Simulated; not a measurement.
# Which axis? Three views of Ca₃GeO

Ca₃GeO, tetragonal, space group P4/mbm (No. 127), with a = 6.601 Å and c = 4.680 Å. This is the relaxed structure, by PBEsol.

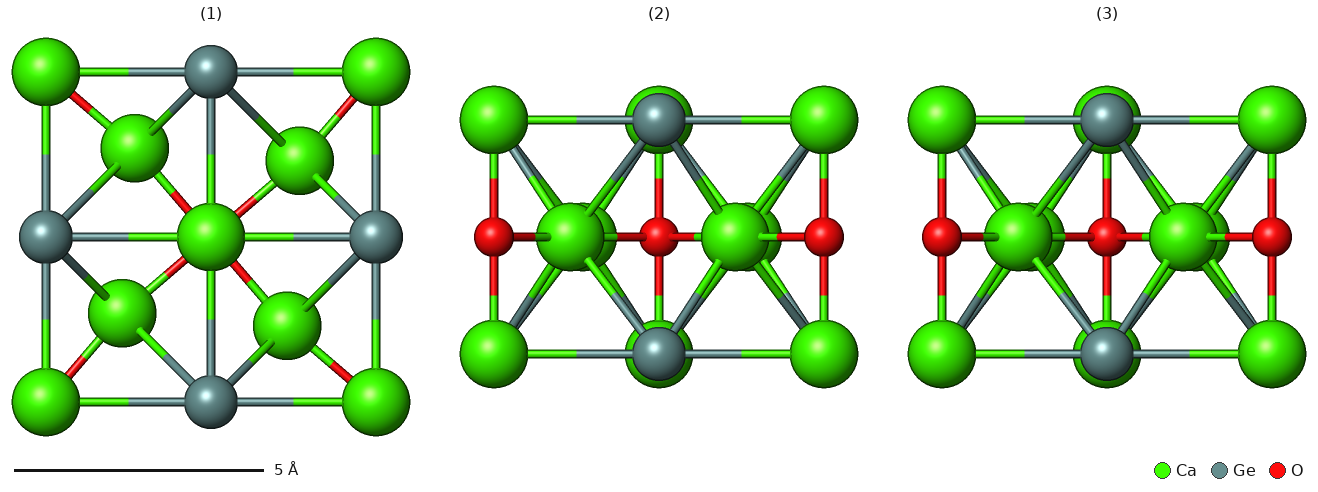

## Read from the plot

1. Which panel looks down c?

## Answers

1. Panel (1). Down c the outline of a tetragonal cell is a square, 6.60 Å on a side. The other two show rectangles of 6.60 by 4.68 Å.

Atoms that lie behind one another merge in such a view: the 27 balls drawn show at 13 places down a, 13 places down b and 13 places down c.

Run time: 47 s on 4 threads of Intel Xeon Platinum 8488C (Sapphire Rapids), shared host (cell relaxation, PBEsol, Ca3GeO, 10 atoms, k-mesh 8×6×6, cutoff 420 eV).
